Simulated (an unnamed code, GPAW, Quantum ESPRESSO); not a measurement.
# Monolayer H-WS2: surface electronic structure, part 3 of 7

Aim: the bands that angle-resolved photoemission would see on monolayer H-WS2, and the vacuum level. Spin–orbit coupling is left out of the bands unless a step names it.

From the literature, measured:
- Band energy, valence band maximum at K, binding energy below Fermi level: 1.59 eV (nanoARPES, EDC fit; CVD island on bilayer graphene/SiC, n-type; 300 K; Relative to Fermi level, so depends on substrate and doping; peak positions vary up to 70 meV on the same substrate). “Nanoscale mapping of quasiparticle band alignment”, 2019, pmc:6650412.
- Band energy, conduction band minimum at K against Fermi level: 0.78 eV (time-resolved ARPES; singly-oriented epitaxial single layer on Au(111), photoexcited; 300 K; Relative to Fermi level set by Au(111) substrate; transiently populated band after photoexcitation; 390 meV resolution.). “Larger than 80\,% Valley Polarization of Free Carriers in Singly-Oriented Single Layer WS2 on Au(111)”, 2019, arxiv:1907.10553.
- Band energy, valence band top at K above that at Gamma, twist angle 43 deg: 0.34 eV (nano-ARPES; CVD monolayer flake 2 transferred onto epitaxial graphene; 70 K; Strained flake on graphene; this energy difference is strain sensitive and was used to determine the strain from DFT). “Strain and Spin-Orbit Coupling Engineering in Twisted WS2/Graphene Heterobilayer”, 2021, pmc:8625993.

unnamed code, Quantum ESPRESSO 7.5 and GPAW 26.7.0; DFT, PBEsol, plane-wave PAW, default files, scalar-relativistic (the session's first sound run).

So far, gap on the k-mesh (eV): step 3 (relaxing the atoms) 1.99.

## Step 4: Layer-resolved bands, DOS and potential (continued)

Regions along c: top from 10.2 to 14.6 Å, middle from 8.3 to 9.9 Å.

States with weight above 0.08 nearest the zero at K of the zone, within the window kept, -6.7 to 5.0 eV (levels that the program groups as degenerate share a row):

| E (eV) | weight, total | weight, top | weight, middle |
| --- | --- | --- | --- |
| -6.00 | 1.00 | 0.24 | 0.28 |
| -5.53 | 1.00 | 0.31 | 0.14 |
| -4.65 | 1.00 | 0.28 | 0.27 |
| -3.91 | 1.00 | 0.26 | 0.40 |
| -3.36 | 1.00 | 0.39 | 0.06 |
| -2.46 | 1.00 | 0.30 | 0.27 |
| 0.00 | 1.00 | 0.11 | 0.72 |
| 2.03 | 1.00 | 0.04 | 0.77 |
| 3.25 | 1.00 | 0.27 | 0.41 |
| 4.20 | 1.00 | 0.14 | 0.62 |

States with weight above 0.08 nearest the zero at Γ of the zone, within the window kept, -6.7 to 5.0 eV (levels that the program groups as degenerate share a row):

| E (eV) | weight, total | weight, top | weight, middle |
| --- | --- | --- | --- |
| -6.58 | 1.00 | 0.23 | 0.48 |
| -2.82 | 2.00 | 0.23 | 1.25 |
| -2.26 | 1.00 | 0.32 | 0.17 |
| -1.52 | 2.00 | 0.39 | 0.77 |
| -0.21 | 1.00 | 0.21 | 0.38 |
| 3.04 | 2.00 | 0.51 | 0.70 |
| 3.20 | 2.00 | 0.60 | 0.65 |

States with weight above 0.08 nearest the zero at M of the zone, within the window kept, -6.7 to 5.0 eV (levels that the program groups as degenerate share a row):

| E (eV) | weight, total | weight, top | weight, middle |
| --- | --- | --- | --- |
| -5.37 | 1.00 | 0.34 | 0.14 |
| -4.55 | 1.00 | 0.23 | 0.44 |
| -3.43 | 1.00 | 0.21 | 0.35 |
| -2.23 | 1.00 | 0.32 | 0.21 |
| -1.13 | 1.00 | 0.34 | 0.14 |
| -0.98 | 1.00 | 0.17 | 0.50 |
| 3.10 | 1.00 | 0.03 | 0.90 |
| 3.48 | 1.00 | 0.13 | 0.62 |
| 4.07 | 1.00 | 0.21 | 0.38 |
| 4.89 | 1.00 | 0.26 | 0.42 |

The largest force component on a free atom is 0.057 eV/Å, a little over the usual target of 0.03 eV/Å.

## Step 5: Quantum ESPRESSO: self-consistent run

This step: DFT, PBEsol, plane waves, ultrasoft GBRV pseudopotentials, scalar-relativistic (Quantum ESPRESSO 7.5).

The main run's cell is run in Quantum ESPRESSO, with other potentials, to see which digits hang on the program.

File scf.in:

```
&control
  calculation = 'scf'
  prefix = 'pes'
  outdir = './tmp'
  pseudo_dir = './pp'
  tprnfor = .true.
/
&system
  ibrav = 0
  nat = 3
  ntyp = 2
  ecutwfc = 40.0
  ecutrho = 200.0
  occupations = 'smearing'
  nbnd = 21
  smearing = 'fd'
  degauss = 0.00147
/
&electrons
  conv_thr = 3e-09
  mixing_beta = 0.3
  electron_maxstep = 120
  mixing_mode = 'local-TF'
/
ATOMIC_SPECIES
S 32.0600 s_pbesol_v1.4.uspp.F.UPF
W 183.8400 w_pbesol_v1.2.uspp.F.UPF
CELL_PARAMETERS angstrom
 3.124153414 0.000000000 -0.000000000
 -1.562076707 2.705596222 0.000000000
 -0.000000000 -0.000000000 18.130357000
ATOMIC_POSITIONS crystal
S -0.000000000 -0.000000000 0.586399197
W 0.666666667 0.333333333 0.499632805
S -0.000000000 -0.000000000 0.412931164
K_POINTS automatic
12 12 1 0 0 0
```

On the command line:

```sh
> OMP_NUM_THREADS=1 mpirun -n 8 pw.x -nk 8 -in scf.in > scf.out
```

Numbers of over 12 decimals in the logs are rounded to 6 here.

Log:

```text
Program PWSCF v.7.5 starts

     This program is part of the open-source Quantum ESPRESSO suite
     for quantum simulation of materials; please cite
         "P. Giannozzi et al., J. Phys.:Condens. Matter 21 395502 (2009);
         "P. Giannozzi et al., J. Phys.:Condens. Matter 29 465901 (2017);
         "P. Giannozzi et al., J. Chem. Phys. 152 154105 (2020);
          URL
     in publications or presentations arising from this work. More details at

     Parallel version (MPI & OpenMP), running on       8 processor cores
     Number of MPI processes:                 8
     Threads/MPI process:                     1

     MPI processes distributed on     1 nodes
     47280 MiB available memory on the printing compute node when the environment starts

     Current dimensions of program PWSCF are:
     Max number of different atomic species (ntypx) = 10
     Max number of k-points (npk) =  40000
     Max angular momentum in pseudopotentials (lmaxx) =  4
     Message from routine setup:
     using ibrav=0 with symmetry is DISCOURAGED, use correct ibrav instead

     K-points division:     npool     =       8
     Subspace diagonalization in iterative solution of the eigenvalue problem:
     a serial algorithm will be used

     G-vector sticks info
     --------------------
     sticks:   dense  smooth     PW     G-vecs:    dense   smooth      PW
     Sum         475     379    121                49373    35279    6113

     Using Slab Decomposition

     bravais-lattice index     =            0
     lattice parameter (alat)  =       5.9038  a.u.
     unit-cell volume          =    1034.1851 (a.u.)^3
     number of atoms/cell      =            3
     number of atomic types    =            2
     number of electrons       =        26.00
     number of Kohn-Sham states=           21
     kinetic-energy cutoff     =      40.0000  Ry
     charge density cutoff     =     200.0000  Ry
     scf convergence threshold =      3.0E-09
     mixing beta               =       0.3000
     number of iterations used =            8  local-TF  mixing
     Exchange-correlation= SLA  PW   PSX  PSC
                           (   1   4  10   8   0   0   0)

     celldm(1)=   5.903794  celldm(2)=   0.000000  celldm(3)=   0.000000
     celldm(4)=   0.000000  celldm(5)=   0.000000  celldm(6)=   0.000000

     crystal axes: (cart. coord. in units of alat)
               a(1) = (   1.000000   0.000000  -0.000000 )
               a(2) = (  -0.500000   0.866025   0.000000 )
               a(3) = (  -0.000000  -0.000000   5.803286 )

     reciprocal axes: (cart. coord. in units 2 pi/alat)
               b(1) = (  1.000000  0.577350  0.000000 )
               b(2) = (  0.000000  1.154701  0.000000 )
               b(3) = (  0.000000  0.000000  0.172316 )

     PseudoPot. # 1 for S  read from file:
     ./pp/s_pbesol_v1.4.uspp.F.UPF
     Pseudo is Ultrasoft + core correction, Zval =  6.0
     Generated by new atomic code, or converted to UPF format
     Using radial grid of  907 points,  6 beta functions with:
                l(1) =   0
                l(2) =   0
                l(3) =   1
                l(4) =   1
                l(5) =   2
                l(6) =   2
     Q(r) pseudized with  8 coefficients,  rinner =    1.300   1.300   1.300
                                                       1.300   1.300

     PseudoPot. # 2 for W  read from file:
     ./pp/w_pbesol_v1.2.uspp.F.UPF
     Pseudo is Ultrasoft + core correction, Zval = 14.0
     Generated by new atomic code, or converted to UPF format
     Using radial grid of  923 points,  8 beta functions with:
                l(1) =   0
                l(2) =   0
                l(3) =   0
                l(4) =   1
                l(5) =   1
                l(6) =   2
                l(7) =   2
                l(8) =   3
     Q(r) pseudized with  6 coefficients,  rinner =    1.350   1.350   1.350
                                                       1.350   1.350   1.350
                                                       1.350

     atomic species   valence    mass     pseudopotential
     S                 6.00    32.06000     S ( 1.00)
     W                14.00   183.84000     W ( 1.00)

      6 Sym. Ops. (no inversion) found

   Cartesian axes

     site n.     atom                  positions (alat units)
         1        S      tau(   1) = (   0.0000000  -0.0000000   3.4030425  )
         2        W      tau(   2) = (   0.5000000   0.2886751   2.8995123  )
         3        S      tau(   3) = (   0.0000000  -0.0000000   2.3963578  )

     number of k points=    19  Fermi-Dirac smearing, width (Ry)=  0.0015
                       cart. coord. in units 2pi/alat
        k(    1) = (   0.0000000   0.0000000   0.0000000), wk =   0.0138889
        k(    2) = (   0.0000000   0.0962250   0.0000000), wk =   0.0833333
        k(    3) = (   0.0000000   0.1924501   0.0000000), wk =   0.0833333
        k(    4) = (   0.0000000   0.2886751   0.0000000), wk =   0.0833333
        k(    5) = (   0.0000000   0.3849002   0.0000000), wk =   0.0833333
        k(    6) = (   0.0000000   0.4811252   0.0000000), wk =   0.0833333
        k(    7) = (   0.0000000  -0.5773503   0.0000000), wk =   0.0416667
        k(    8) = (   0.0833333   0.1443376   0.0000000), wk =   0.0833333
        k(    9) = (   0.0833333   0.2405626   0.0000000), wk =   0.1666667
        k(   10) = (   0.0833333   0.3367877   0.0000000), wk =   0.1666667
        k(   11) = (   0.0833333   0.4330127   0.0000000), wk =   0.1666667
        k(   12) = (   0.0833333   0.5292377   0.0000000), wk =   0.1666667
        k(   13) = (   0.1666667   0.2886751   0.0000000), wk =   0.0833333
        k(   14) = (   0.1666667   0.3849002   0.0000000), wk =   0.1666667
        k(   15) = (   0.1666667   0.4811252   0.0000000), wk =   0.1666667
        k(   16) = (   0.1666667   0.5773503   0.0000000), wk =   0.0833333
        k(   17) = (   0.2500000   0.4330127   0.0000000), wk =   0.0833333
        k(   18) = (   0.2500000   0.5292377   0.0000000), wk =   0.1666667
        k(   19) = (   0.3333333   0.5773503   0.0000000), wk =   0.0277778

     Dense  grid:    49373 G-vectors     FFT dimensions: (  27,  27, 160)

     Smooth grid:    35279 G-vectors     FFT dimensions: (  24,  24, 144)

     Initial potential from superposition of free atoms

     starting charge      25.8996, renormalised to      26.0000

     negative rho (up, down):  6.440E-02 0.000E+00
     Starting wfcs are   21 randomized atomic wfcs

[...]
Davidson diagonalization with overlap
     ethr =  1.43E-06,  avg # of iterations =  5.2

     negative rho (up, down):  6.764E-02 0.000E+00

     total energy              =    -207.25877036 Ry
     estimated scf accuracy    <       0.00025376 Ry

     iteration #  9     ecut=    40.00 Ry     beta= 0.30
     Davidson diagonalization with overlap
     ethr =  9.76E-07,  avg # of iterations =  1.6

     negative rho (up, down):  6.813E-02 0.000E+00

     total energy              =    -207.25887731 Ry
     estimated scf accuracy    <       0.00005067 Ry

     iteration # 10     ecut=    40.00 Ry     beta= 0.30
     Davidson diagonalization with overlap
     ethr =  1.95E-07,  avg # of iterations =  5.2

     negative rho (up, down):  6.788E-02 0.000E+00

     total energy              =    -207.25888122 Ry
     estimated scf accuracy    <       0.00000284 Ry

     iteration # 11     ecut=    40.00 Ry     beta= 0.30
     Davidson diagonalization with overlap
     ethr =  1.09E-08,  avg # of iterations =  4.1

     negative rho (up, down):  6.748E-02 0.000E+00

     total energy              =    -207.25888395 Ry
     estimated scf accuracy    <       0.00000184 Ry

     iteration # 12     ecut=    40.00 Ry     beta= 0.30
     Davidson diagonalization with overlap
     ethr =  7.09E-09,  avg # of iterations =  2.7

     negative rho (up, down):  6.754E-02 0.000E+00

     total energy              =    -207.25888420 Ry
     estimated scf accuracy    <       0.00000012 Ry

     iteration # 13     ecut=    40.00 Ry     beta= 0.30
     Davidson diagonalization with overlap
     ethr =  4.74E-10,  avg # of iterations =  4.0

     negative rho (up, down):  6.755E-02 0.000E+00

     total energy              =    -207.25888425 Ry
     estimated scf accuracy    <          5.7E-09 Ry

     iteration # 14     ecut=    40.00 Ry     beta= 0.30
     Davidson diagonalization with overlap
     ethr =  2.18E-11,  avg # of iterations =  3.9

     negative rho (up, down):  6.755E-02 0.000E+00

     End of self-consistent calculation

          k = 0.0000 0.0000 0.0000 (  4359 PWs)   bands (ev):

   -73.8060 -38.0997 -37.8757 -37.8757 -14.8819 -13.1807  -6.4932  -2.7259
    -2.7259  -2.1697  -1.4224  -1.4224  -0.1156   3.1400   3.1400   3.2991
     3.2991   5.0507   5.4416   5.6328   6.3552

          k = 0.0000 0.0962 0.0000 (  4375 PWs)   bands (ev):

   -73.8045 -38.0946 -37.9041 -37.8823 -14.7575 -13.1343  -6.3457  -3.0413
    -2.6030  -2.5335  -1.6175  -1.2777  -0.1563   2.9678   3.0264   3.1857
     3.3671   5.2439   5.5850   6.0513   6.6263

          k = 0.0000 0.1925 0.0000 (  4380 PWs)   bands (ev):

   -73.8005 -38.0807 -37.9803 -37.8999 -14.4028 -13.0020  -5.9502  -3.7657
    -3.1900  -2.2646  -2.0689  -1.3137  -0.3825   2.4739   2.9446   3.0278
     3.8806   5.6847   6.0018   6.6534   7.6231

          k = 0.0000 0.2887 0.0000 (  4400 PWs)   bands (ev):

   -73.7950 -38.0834 -38.0614 -37.9239 -13.8735 -12.8067  -5.5625  -4.4433
    -3.9104  -2.5657  -1.8064  -1.6090  -0.8690   2.3851   2.7723   3.3809
     4.3974   6.3316   6.6423   7.1585   8.0548

          k = 0.0000 0.3849 0.0000 (  4414 PWs)   bands (ev):

   -73.7895 -38.1846 -38.0423 -37.9478 -13.2690 -12.5904  -5.8579  -4.5908
    -4.4777  -2.9788  -1.9078  -1.3804  -1.2158   2.7031   2.8197   3.8405
     4.7549   6.8083   7.2921   7.3772   8.1151

          k = 0.0000 0.4811 0.0000 (  4416 PWs)   bands (ev):

   -73.7855 -38.2573 -38.0280 -37.9654 -12.7512 -12.4149  -6.3923  -5.0896
    -4.4266  -3.2452  -2.0862  -1.1156  -1.0735   3.0568   3.2128   4.1133
     4.9366   5.9638   7.5372   7.7796   8.8791

          k = 0.0000-0.5774 0.0000 (  4428 PWs)   bands (ev):

   -73.7840 -38.2840 -38.0228 -37.9718 -12.5377 -12.3463  -6.6205  -5.2740
    -4.4604  -3.3367  -2.1417  -1.0332  -0.8851   3.2041   3.5756   4.1742
     4.9890   5.3121   7.6512   8.0057   9.2939

          k = 0.0833 0.1443 0.0000 (  4378 PWs)   bands (ev):

   -73.8018 -38.0850 -37.9547 -37.8959 -14.5179 -13.0447  -6.0703  -3.5498
    -2.9632  -2.3846  -2.0788  -1.1513  -0.2872   2.5856   2.9239   2.9856
     3.7806   5.5493   5.8670   6.5267   7.3377

          k = 0.0833 0.2406 0.0000 (  4385 PWs)   bands (ev):

[...]
4.3427   6.1016   6.4074   7.0718   8.2566

          k = 0.0833 0.3368 0.0000 (  4416 PWs)   bands (ev):

[...]
4.7612   6.8419   7.1189   7.5364   8.0540

          k = 0.0833 0.4330 0.0000 (  4426 PWs)   bands (ev):

[...]
4.8685   6.6800   7.6994   7.7249   8.5571

          k = 0.0833 0.5292 0.0000 (  4435 PWs)   bands (ev):

[...]
4.6764   5.6559   8.1485   8.2072   9.2691

          k = 0.1667 0.2887 0.0000 (  4420 PWs)   bands (ev):

[...]
4.8420   6.7732   7.0520   7.7128   8.2874

          k = 0.1667 0.3849 0.0000 (  4425 PWs)   bands (ev):

[...]
5.1092   7.4499   7.7010   7.8286   8.4611

          k = 0.1667 0.4811 0.0000 (  4444 PWs)   bands (ev):

[...]
5.1150   6.4530   8.3748   8.5809   9.2344

          k = 0.1667 0.5774 0.0000 (  4452 PWs)   bands (ev):

   -73.7827 -38.2508 -38.0363 -38.0185 -12.3770 -12.2562  -6.1987  -5.5566
    -4.3231  -3.4368  -2.7186  -2.1348  -0.3369   2.8532   3.8856   3.9202
     5.0555   5.8475   8.7646   9.4213   9.4476

          k = 0.2500 0.4330 0.0000 (  4440 PWs)   bands (ev):

   -73.7840 -38.2090 -38.0501 -38.0229 -12.5745 -12.3153  -5.7957  -5.3599
    -4.0831  -3.5807  -3.3148  -1.8675  -0.5123   2.6006   3.5187   3.6698
     5.4340   7.0341   8.1719   8.6205   8.9475

          k = 0.2500 0.5292 0.0000 (  4447 PWs)   bands (ev):

   -73.7820 -38.2138 -38.0914 -38.0157 -12.2841 -12.2005  -5.7678  -5.7464
    -4.2527  -3.5868  -3.3959  -2.1984  -0.1613   2.4755   3.4893   4.0483
     5.6770   6.4801   7.9081   9.2418   9.8809

          k = 0.3333 0.5774 0.0000 (  4452 PWs)   bands (ev):

   -73.7812 -38.1810 -38.1413 -38.0131 -12.1784 -12.1511  -5.9095  -5.4411
    -4.5618  -3.8229  -3.2688  -2.3657   0.0990   2.1331   3.3504   4.2986
     5.9790   6.7031   7.3050   9.4056  10.6750

     the Fermi energy is     1.5911 ev

!    total energy              =    -207.25888426 Ry
     estimated scf accuracy    <          1.4E-09 Ry
     smearing contrib. (-TS)   =      -0.00000000 Ry
     internal energy E=F+TS    =    -207.25888426 Ry

     The total energy is F=E-TS. E is the sum of the following terms:
     one-electron contribution =    -988.96786389 Ry
     hartree contribution      =     494.86342717 Ry
     xc contribution           =     -57.86953438 Ry
     ewald contribution        =     344.71508683 Ry

     convergence has been achieved in  14 iterations

     negative rho (up, down):  6.755E-02 0.000E+00

     Forces acting on atoms (cartesian axes, Ry/au):

     atom    1 type  1   force =     0.00000000    0.00000000    0.00272857
     atom    2 type  2   force =     0.00000000    0.00000000    0.00079584
     atom    3 type  1   force =     0.00000000    0.00000000   -0.00352442

     Total force =     0.004528     Total SCF correction =     0.000087

     XML data file, charge density, pseudopotentials, collected wavefunctions

     Called by init_run:

     Called by electrons:

     Called by c_bands:

     Called by *egterg:

     Called by h_psi:

     General routines

     Parallel routines

=------------------------------------------------------------------------------=
   JOB DONE.
=------------------------------------------------------------------------------=
```

Numbers from this step:

```yaml
free_energy: -2819.9008 eV
fermi_energy: 1.591 eV
gap_on_the_k_mesh: 1.989 eV
```

## Step 6: Quantum ESPRESSO: planar potential

pp.x writes the bare plus Hartree potential and average.x takes its planar mean, whose flat part in the vacuum is the vacuum level.

File pp.in:

```
&inputpp
  prefix = 'pes'
  outdir = './tmp'
  filplot = 'v.dat'
  plot_num = 11
/
```

File average.in:

```
1
v.dat
1.0
400
3
3.779
```

On the command line:

```sh
> OMP_NUM_THREADS=1 pp.x -in pp.in > pp.out
> OMP_NUM_THREADS=1 average.x < average.in > average.out
```

Log:

```text
[banner, memory and clock lines left out]
Program POST-PROC v.7.5 starts

          URL

     ./tmp/pes.save/

     IMPORTANT: XC functional enforced from input :
     Exchange-correlation= PBESOL
                           (   1   4  10   8   0   0   0)
     Any further DFT definition will be discarded
     Please, verify this is what you really want

     G-vector sticks info

     negative rho (up, down):  6.755E-02 0.000E+00

     Calling punch_plot, plot_num =  11
     Writing data to file  v.dat
     Message from routine chdens:
     namelist plot not found or invalid, exiting
```

This step gave:

| Item | Value |
| --- | --- |
| ionisation potential, upper face | 5.707 eV |
| upper vacuum level less the lowest empty level (Kohn–Sham affinity) | 3.718 eV |
| ionisation potential, lower face | 5.707 eV |

From the valence-band maximum. Table of planar mean, electrostatic potential by z:

| z (Å) | planar mean, electrostatic potential (eV) |
| --- | --- |
| 0 | 5.71 |
| 1 | 5.71 |
| 2 | 5.71 |
| 3 | 5.71 |
| 4 | 5.71 |
| 5 | 5.69 |
| 6 | 5.23 |
| 7 | -5.03 |
| 8 | -7.86 |
| 9 | -12.6 |
| 10 | -6.59 |
| 11 | -8.27 |
| 12 | 5.01 |
| 13 | 5.68 |
| 14 | 5.70 |
| 15 | 5.71 |
| 16 | 5.71 |
| 17 | 5.71 |
| 18 | 5.71 |

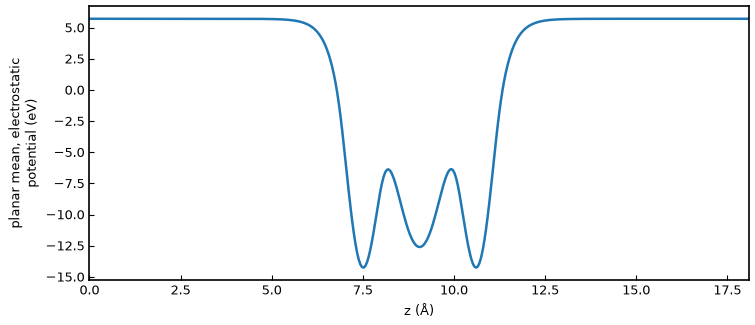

Planar mean, electrostatic potential against z.

[end of part 3 of 7]

[Logs are printed without paths, hosts, clocks, repeated set-up lines and the standing remarks that a program may print on its own settings, such as how far it seeks lower states.]

[Hosts, paths, dates, database ids (printed as entryN), source tags and the programs' standing remarks are cut or masked in the printed files.]

[Maps of the electrostatic potential energy from the unnamed code leave out the sawtooth potential of an applied field or a dipole correction, so their vacuum need not be flat; work functions include it.]
